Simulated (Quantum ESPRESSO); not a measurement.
# SrCl2 (Fm-3m): modes at Γ and the response to a field, part 2 of 2

Which modes does SrCl2 (Fm-3m) have at the zone centre?

Quantum ESPRESSO 7.5; DFT LDA, scalar-relativistic, plane waves, PseudoDojo norm-conserving pseudopotentials.

So far. Step 2 (A first look): A gap of 4.9 eV opens on this mesh, so the crystal is taken as an insulator; the start stands at -2.9 GPa. Step 4 (Self-consistent run for the response): The cell stands at -0.0030 GPa, close enough for phonons. The relaxed cell has a = 6.799 Å (conventional setting).

## Step 5: Linear response at Γ

At q = 0 one unit cell holds all displacements; symmetry groups them into irreducible representations that are solved one by one. The response to a field gives ε∞ and the Born charges, which polar modes need.

File ph.in:

```
phonons
 &inputph
    prefix='x',
    outdir='./tmp',
    fildyn='g.dyn',
    tr2_ph=1.0d-18,
    epsil=.true.,
 /
0.000000000000 0.000000000000 0.000000000000
```

Launch:

```bash
> OMP_NUM_THREADS=1 mpirun -n 4 ph.x -nk 4 -in ph.in > ph.out
```

Output:

```text
[banners, grids, parts of the stress and lines that vanish by symmetry left out]
[banner, memory and clock lines left out]
Program PHONON v.7.5

     ./tmp/x.save/

     IMPORTANT: XC functional enforced from input :
     Exchange-correlation= PW
                           (   1   4   0   0   0   0   0)
     Any further DFT definition will be discarded
     Please, verify this is what you really want

     G-vector sticks info

     Reading collected, re-writing distributed wavefunctions in ./tmp/

     Number and degeneracy of irreps per q-point
       N         xq(1)         xq(2)         xq(3)   N irreps
       1   0.000000000   0.000000000   0.000000000       3
        3   3   3

     Calculation of q =    0.0000000   0.0000000   0.0000000

     phonons

     bravais-lattice index     =            0
     lattice parameter (alat)  =       9.0849  a.u.
     unit-cell volume          =     530.2128 (a.u.)^3
     number of atoms/cell      =            3
     number of atomic types    =            2
     kinetic-energy cut-off    =      68.0000  Ry
     charge density cut-off    =     272.0000  Ry
     convergence threshold     =      1.0E-18
     beta                      =       0.7000
     number of iterations used =            4
     Exchange-correlation= PW
                           (   1   4   0   0   0   0   0)

     celldm(1)=    9.08493  celldm(2)=    0.00000  celldm(3)=    0.00000
     celldm(4)=    0.00000  celldm(5)=    0.00000  celldm(6)=    0.00000

     crystal axes: (cart. coord. in units of alat)
               a(1) = (  0.0000  0.7071  0.7071 )
               a(2) = (  0.7071  0.0000  0.7071 )
               a(3) = (  0.7071  0.7071  0.0000 )

     reciprocal axes: (cart. coord. in units 2 pi/alat)
               b(1) = ( -0.7071  0.7071  0.7071 )
               b(2) = (  0.7071 -0.7071  0.7071 )
               b(3) = (  0.7071  0.7071 -0.7071 )

     Atoms inside the unit cell:

     Cartesian axes

     site n.  atom      mass           positions (alat units)
        1  Sr     87.6200   tau(    1) = (    0.00000    0.00000    0.00000  )
        2  Cl     35.4500   tau(    2) = (    0.35355    0.35355    0.35355  )
        3  Cl     35.4500   tau(    3) = (    1.06066    1.06066    1.06066  )

     Computing dynamical matrix for
                    q = (   0.0000000   0.0000000   0.0000000 )

     49 Sym.Ops. (with q -> -q+G )

     G cutoff =  568.6600  (  39957 G-vectors)     FFT grid: ( 48, 48, 48)
     number of k points=    16
                       cart. coord. in units 2pi/alat
        k(    1) = (   0.0000000   0.0000000   0.0000000), wk =   0.0092593
        k(    2) = (   0.1178511   0.1178511  -0.1178511), wk =   0.0740741
        k(    3) = (   0.2357023   0.2357023  -0.2357023), wk =   0.0740741
        [... further k-points left out ...]

     PseudoPot. # 1 for Sr read from file:
     ./pseudo/Sr.upf
     Pseudo is Norm-conserving + core correction, Zval = 10.0
     Using radial grid of 1812 points,  6 beta functions with:
                l(1) =   0
                l(2) =   0
                l(3) =   1
                l(4) =   1
                l(5) =   2
                l(6) =   2

     PseudoPot. # 2 for Cl read from file:
     ./pseudo/Cl.upf
     Pseudo is Norm-conserving + core correction, Zval =  7.0
     Using radial grid of 1016 points,  6 beta functions with:
                l(1) =   0
                l(2) =   0
                l(3) =   1
                l(4) =   1
                l(5) =   2
                l(6) =   2

     Mode symmetry, O_h (m-3m)  point group:

     Electric field:
     Dielectric constant
     Born effective charges as d Force / d E

     Atomic displacements:
     There are    3 irreducible representations

     Representation     1      3 modes -  To be done

     Representation     2      3 modes -  To be done

     Representation     3      3 modes -  To be done

     Alpha used in Ewald sum =   2.6000

     Electric Fields Calculation

      iter #   1   av.it.:   6.6
      thresh= 1.000E-02 alpha_mix =  0.700 |ddv_scf|^2 =  9.637E-08

      iter #   2   av.it.:  12.5
      thresh= 3.104E-05 alpha_mix =  0.700 |ddv_scf|^2 =  1.156E-08

      iter #   3   av.it.:  12.3
      thresh= 1.075E-05 alpha_mix =  0.700 |ddv_scf|^2 =  1.531E-10

      iter #   4   av.it.:  12.3
      thresh= 1.237E-06 alpha_mix =  0.700 |ddv_scf|^2 =  8.757E-12

      iter #   5   av.it.:  12.3
      thresh= 2.959E-07 alpha_mix =  0.700 |ddv_scf|^2 =  2.191E-13

      iter #   6   av.it.:  11.8
      thresh= 4.681E-08 alpha_mix =  0.700 |ddv_scf|^2 =  2.318E-16

      iter #   7   av.it.:  12.5
      thresh= 1.523E-09 alpha_mix =  0.700 |ddv_scf|^2 =  8.925E-18

      iter #   8   av.it.:  12.6
      thresh= 2.987E-10 alpha_mix =  0.700 |ddv_scf|^2 =  3.613E-20

     End of electric fields calculation

          Dielectric constant in cartesian axis

          (       3.131718047       0.000000000       0.000000000 )
          (       0.000000000       3.131718047       0.000000000 )
          (       0.000000000       0.000000000       3.131718047 )

          Effective charges (d Force / dE) in cartesian axis without acoustic sum rule applied (asr)

           atom    1  Sr    Mean Z*:        2.48849
      Ex  (        2.48849        0.00000       -0.00000 )
      Ey  (        0.00000        2.48849        0.00000 )
      Ez  (       -0.00000       -0.00000        2.48849 )
           atom    2  Cl    Mean Z*:       -1.24507
      Ex  (       -1.24507        0.00000       -0.00000 )
      Ey  (        0.00000       -1.24507       -0.00000 )
      Ez  (       -0.00000       -0.00000       -1.24507 )
           atom    3  Cl    Mean Z*:       -1.24507
      Ex  (       -1.24507        0.00000       -0.00000 )
      Ey  (        0.00000       -1.24507        0.00000 )
      Ez  (       -0.00000        0.00000       -1.24507 )

          Effective charges Sum: Mean:       -0.00166
             -0.00166        0.00000       -0.00000
              0.00000       -0.00166        0.00000
             -0.00000        0.00000       -0.00166

          Effective charges (d Force / dE) in cartesian axis with asr applied:
           atom    1  Sr    Mean Z*:        2.48904
      E*x (        2.48904        0.00000       -0.00000 )
      E*y (        0.00000        2.48904        0.00000 )
      E*z (       -0.00000       -0.00000        2.48904 )
           atom    2  Cl    Mean Z*:       -1.24452
      E*x (       -1.24452       -0.00000        0.00000 )
      E*y (       -0.00000       -1.24452       -0.00000 )
      E*z (        0.00000       -0.00000       -1.24452 )
           atom    3  Cl    Mean Z*:       -1.24452
      E*x (       -1.24452       -0.00000        0.00000 )
      E*y (       -0.00000       -1.24452       -0.00000 )
      E*z (        0.00000        0.00000       -1.24452 )

     Representation #   1 modes #   1   2   3

     Self-consistent Calculation

      iter #   1   av.it.:   6.5
      thresh= 1.000E-02 alpha_mix =  0.700 |ddv_scf|^2 =  3.002E-07

      iter #   2   av.it.:  12.6
      thresh= 5.479E-05 alpha_mix =  0.700 |ddv_scf|^2 =  8.227E-08

      iter #   3   av.it.:  11.8
      thresh= 2.868E-05 alpha_mix =  0.700 |ddv_scf|^2 =  2.294E-10

      iter #   4   av.it.:  11.9
      thresh= 1.515E-06 alpha_mix =  0.700 |ddv_scf|^2 =  3.010E-12

      iter #   5   av.it.:  12.0
      thresh= 1.735E-07 alpha_mix =  0.700 |ddv_scf|^2 =  1.026E-14

      iter #   6   av.it.:  12.1
      thresh= 1.013E-08 alpha_mix =  0.700 |ddv_scf|^2 =  2.195E-17

[...]
End of self-consistent calculation

     Convergence has been achieved

     Representation #   2 modes #   4   5   6

     Self-consistent Calculation

[...]
End of self-consistent calculation

     Convergence has been achieved

     Representation #   3 modes #   7   8   9

     Self-consistent Calculation

[...]
iter #   2   av.it.:  12.7
      thresh= 5.415E-05 alpha_mix =  0.700 |ddv_scf|^2 =  3.663E-08

      iter #   3   av.it.:  12.7
      thresh= 1.914E-05 alpha_mix =  0.700 |ddv_scf|^2 =  3.443E-10

      iter #   4   av.it.:  12.8
      thresh= 1.856E-06 alpha_mix =  0.700 |ddv_scf|^2 =  1.191E-11

      iter #   5   av.it.:  12.8
      thresh= 3.452E-07 alpha_mix =  0.700 |ddv_scf|^2 =  2.559E-13

      iter #   6   av.it.:  12.7
      thresh= 5.059E-08 alpha_mix =  0.700 |ddv_scf|^2 =  6.371E-16

      iter #   7   av.it.:  12.8
      thresh= 2.524E-09 alpha_mix =  0.700 |ddv_scf|^2 =  1.024E-17

      iter #   8   av.it.:  12.7
      thresh= 3.201E-10 alpha_mix =  0.700 |ddv_scf|^2 =  1.818E-19

     End of self-consistent calculation

     Convergence has been achieved

     Number of q in the star =    1
     List of q in the star:
          1   0.000000000   0.000000000   0.000000000

          Dielectric constant in cartesian axis

          (       3.131718047       0.000000000       0.000000000 )
          (       0.000000000       3.131718047       0.000000000 )
          (       0.000000000       0.000000000       3.131718047 )

          Effective charges (d Force / dE) in cartesian axis without acoustic sum rule applied (asr)

           atom    1  Sr    Mean Z*:        2.48849
      Ex  (        2.48849        0.00000       -0.00000 )
      Ey  (        0.00000        2.48849        0.00000 )
      Ez  (       -0.00000       -0.00000        2.48849 )
           atom    2  Cl    Mean Z*:       -1.24507
      Ex  (       -1.24507        0.00000       -0.00000 )
      Ey  (        0.00000       -1.24507       -0.00000 )
      Ez  (       -0.00000       -0.00000       -1.24507 )
           atom    3  Cl    Mean Z*:       -1.24507
      Ex  (       -1.24507        0.00000       -0.00000 )
      Ey  (        0.00000       -1.24507        0.00000 )
      Ez  (       -0.00000        0.00000       -1.24507 )

          Effective charges Sum: Mean:       -0.00166
             -0.00166        0.00000       -0.00000
              0.00000       -0.00166        0.00000
             -0.00000        0.00000       -0.00166

          Effective charges (d Force / dE) in cartesian axis with asr applied:
           atom    1  Sr    Mean Z*:        2.48904
      E*x (        2.48904        0.00000       -0.00000 )
      E*y (        0.00000        2.48904        0.00000 )
      E*z (       -0.00000       -0.00000        2.48904 )
           atom    2  Cl    Mean Z*:       -1.24452
      E*x (       -1.24452       -0.00000        0.00000 )
      E*y (       -0.00000       -1.24452       -0.00000 )
      E*z (        0.00000       -0.00000       -1.24452 )
           atom    3  Cl    Mean Z*:       -1.24452
      E*x (       -1.24452       -0.00000        0.00000 )
      E*y (       -0.00000       -1.24452       -0.00000 )
      E*z (        0.00000        0.00000       -1.24452 )

     Diagonalizing the dynamical matrix

     q = (    0.000000000   0.000000000   0.000000000 )

 **************************************************************************
     freq (    1) =       0.011566 [THz] =       0.385809 [cm-1]
     freq (    2) =       0.011566 [THz] =       0.385809 [cm-1]
     freq (    3) =       0.011566 [THz] =       0.385809 [cm-1]
     freq (    4) =       4.657865 [THz] =     155.369662 [cm-1]
     freq (    5) =       4.657865 [THz] =     155.369662 [cm-1]
     freq (    6) =       4.657865 [THz] =     155.369662 [cm-1]
     freq (    7) =       5.743537 [THz] =     191.583762 [cm-1]
     freq (    8) =       5.743537 [THz] =     191.583762 [cm-1]
     freq (    9) =       5.743537 [THz] =     191.583762 [cm-1]
 **************************************************************************

     Mode symmetry, O_h (m-3m)  point group:

     freq (   1-   3) =          0.4  [cm-1]   --> T_1u G_15  G_4- I
     freq (   4-   6) =        155.4  [cm-1]   --> T_1u G_15  G_4- I
     freq (   7-   9) =        191.6  [cm-1]   --> T_2g G_25' G_5+ R
```

The job ended after 3 min (4 MPI ranks of Intel Xeon Platinum 8259CL at 2.50GHz (Skylake/Cascade Lake), shared host; 12 min of CPU time).

Numbers from this step:

| Item | Value |
| --- | --- |
| miss of the charge sum rule | 0.001650 e |
| largest acoustic frequency at the zone centre before the sum rule | 0.39 cm⁻¹ |
| highest optical zone-centre mode (no LO-TO term) | 191.6 cm⁻¹ |
| lowest optical zone-centre mode | 155.4 cm⁻¹ |
| mean high-frequency dielectric constant | 3.132 |
| largest Born charge in size (third of the trace) | 2.489 e |

Born charge (rows field, columns displacement), before the sum rule (e), principal values of the symmetric part by kind of site:

```
atom  atoms with these values    low  middle   high   mean
 Sr1                        1   2.49    2.49   2.49   2.49
 Cl2                        2  -1.25   -1.25  -1.25  -1.25
```

In full for Sr1:

```
2.49 0.00 0.00
0.00 2.49 0.00
0.00 0.00 2.49
```

High-frequency dielectric tensor:

```
3.13 0.00 0.00
0.00 3.13 0.00
0.00 0.00 3.13
```

The acoustic modes at Γ come out as far as 0.4 cm⁻¹ from zero, where they should vanish, a small numerical error; the Born charges miss their sum rule by 0.0016 e, which is good.

## Step 6: Modes with the sum rule

A rigid shift of the crystal must cost nothing, but grids and finite bases break this; the acoustic sum rule is imposed before the matrix is diagonalised again. With Born charges the intensities follow, and the static dielectric tensor.

File dynmat.in:

```
 &input
    fildyn='g.dyn',
    asr='simple',
    fileig='dynmat.eig',
    lperm=.true.,
 /
```

Launch:

```bash
> dynmat.x -in dynmat.in > dynmat.out
```

Output:

```text
[banner, memory and clock lines left out]
Program DYNMAT v.7.5

     Reading Dynamical Matrix from file g.dyn
     ...Force constants read
     ...epsilon and Z* read
     A direction for q was not specified:TO-LO splitting will be absent

     Polarizability (A^3 units)
     multiply by 0.584600 for Clausius-Mossotti correction
        13.328262    0.000000    0.000000
         0.000000   13.328262    0.000000
         0.000000    0.000000   13.328262

     IR activities are in (D/A)^2/amu units

# mode   [cm-1]    [THz]      IR
    1     -0.00   -0.0000    0.0000
    2      0.00    0.0000    0.0000
    3      0.00    0.0000    0.0000
    4    155.37    4.6578    3.6473
    5    155.37    4.6578    3.6473
    6    155.37    4.6578    3.6473
    7    191.58    5.7435    0.0000
    8    191.58    5.7435    0.0000
    9    191.58    5.7435    0.0000

Electronic dielectric permittivity tensor (relative, adimensional)
         3.131718    0.000000    0.000000
         0.000000    3.131718    0.000000
         0.000000    0.000000    3.131718

 ... with zone-center polar mode contributions
         7.233176    0.000000    0.000000
         0.000000    7.233176    0.000000
         0.000000    0.000000    7.233176

[end of the log left out, with the tail of the file of modes that dynmat.x writes under the same name]
```

The job ended after 0.66 s (1 thread).

This step gave:

| Property | Result |
| --- | --- |
| mean static dielectric constant | 7.233 |

Unit eigenvectors of the mass-weighted matrix after the sum rule; no LO-TO term. The modes at Γ (shares of kinetic energy by element, %):

```
mode  frequency (cm⁻¹)  symmetry  Sr %  Cl %
   1               0.0  acoustic    55    45
   2               0.0  acoustic    55    45
   3               0.0  acoustic    55    45
   4             155.4       T1u    45    55
   5             155.4       T1u    45    55
   6             155.4       T1u    45    55
   7             191.6       T2g     0   100
   8             191.6       T2g     0   100
   9             191.6       T2g     0   100
```

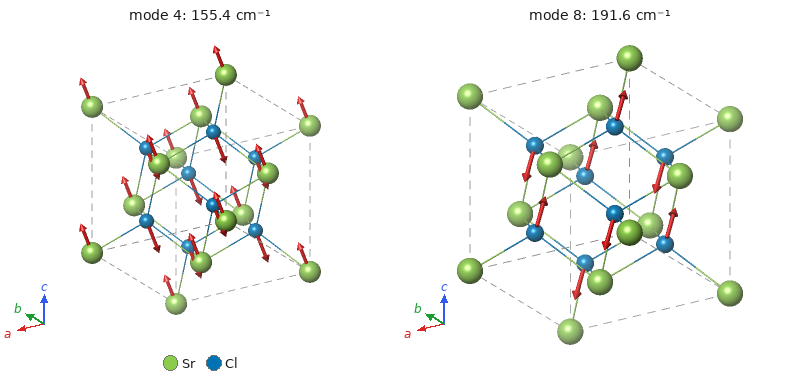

Displacement patterns of modes 4 and 8 at Γ; arrows are exaggerated. Some periodic images of atoms are drawn too.

Degenerate modes summed, no LO-TO term. Infrared lines, with heights relative to the strongest:

```csv
position (cm⁻¹),lines merged,label,"IR intensity, relative"
155,3,T1u,100
192,3,T2g,0.0
```

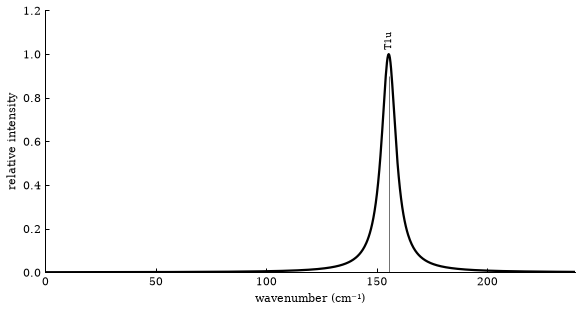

The infrared spectrum, broadened with Lorentzians of width 8 cm⁻¹; bars mark the lines.

Static dielectric tensor (ions relaxed, fixed cell):

```
7.23 0.00 0.00
0.00 7.23 0.00
0.00 0.00 7.23
```

The rule moves no optical mode by more than 0.1 cm⁻¹.

## Step 7: The LO-TO splitting (1 0 0)

A longitudinal polar mode sets up a macroscopic field that stiffens it; the term hangs on the direction from which q goes to zero.

File dynmat.in:

```
 &input
    fildyn='g.dyn',
    asr='simple',
    fileig='dynmat.eig',
    q(1)=1.0,
    q(2)=0.0,
    q(3)=0.0,
 /
```

Launch:

```bash
> dynmat.x -in dynmat.in > dynmat.out
```

Output:

```text
[banner, memory and clock lines left out]
Program DYNMAT v.7.5

     Reading Dynamical Matrix from file g.dyn
     ...Force constants read
     ...epsilon and Z* read

     Polarizability (A^3 units)
     multiply by 0.584600 for Clausius-Mossotti correction
        13.328262    0.000000    0.000000
         0.000000   13.328262    0.000000
         0.000000    0.000000   13.328262

     IR activities are in (D/A)^2/amu units

# mode   [cm-1]    [THz]      IR
    1      0.00    0.0000    0.0000
    2      0.00    0.0000    0.0000
    3      0.00    0.0000    0.0000
    4    155.37    4.6578    3.6473
    5    155.37    4.6578    3.6473
    6    191.58    5.7435    0.0000
    7    191.58    5.7435    0.0000
    8    191.58    5.7435    0.0000
    9    236.12    7.0788    3.6473

[end of the log left out, with the tail of the file of modes that dynmat.x writes under the same name]
```

The job ended after 0.66 s (1 thread).

This step gave:

* highest mode moved by the LO-TO term: 236.1 cm⁻¹

Zone-centre frequencies as printed; negative means imaginary. Modes:

```
mode  frequency (cm⁻¹)
   1                 0
   2                 0
   3                 0
   4             155.4
   5             155.4
   6             191.6
   7             191.6
   8             191.6
   9             236.1
```

The field moves one mode, from 155 to 236 cm⁻¹; the others stay.

## Step 8: Summary of results

```json
{
 "space group after relaxation": "Fm-3m",
 "volume per atom": "26.2 Å³",
 "gap on the k-mesh": "5.10 eV",
 "highest optical zone-centre mode (no LO-TO term)": "191.6 cm⁻¹",
 "lowest optical zone-centre mode": "155.4 cm⁻¹",
 "highest mode moved by the LO-TO term": "236.1 cm⁻¹",
 "mean high-frequency dielectric constant": "3.13",
 "largest Born charge in size (third of the trace)": "2.49 e",
 "mean static dielectric constant": "7.23",
 "imaginary optical modes at the zone centre (no q mesh in this session)": "none"
}
```

In words: At the LDA level the optical modes of SrCl2 (Fm-3m) at the zone centre (no LO-TO term) run from 155 to 192 cm⁻¹. Along the directions run, the highest mode that the macroscopic field moves lies at 236 cm⁻¹. Lattice motion raises the mean dielectric constant from 3.132 to 7.233. The Born charge of Cl is -1.245 e against a formal charge of -1, somewhat above it. Of the 6 optical modes, 3 are infrared active alone and 3 are Raman active alone; inversion symmetry keeps the two sets apart. Left out of this account: PBE with PseudoDojo NC, since it is gradient-corrected and no frozen-mode check or second program bears its response out; PBEsol with PseudoDojo NC, since it is gradient-corrected and no frozen-mode check or second program bears its response out. What is said of the levels holds for those shown. These are harmonic frequencies at zero temperature: anharmonic shifts and linewidths and thermal expansion are left out.

[Host names and launcher messages were left out of these logs when they were recorded.]

[Logs are printed without paths, hosts, clocks, repeated set-up lines and the standing remarks that a program may print on its own settings, such as how far it seeks lower states.]

[Hosts, paths, dates, database ids (printed as entryN), source tags and the programs' standing remarks are cut or masked in the printed files.]
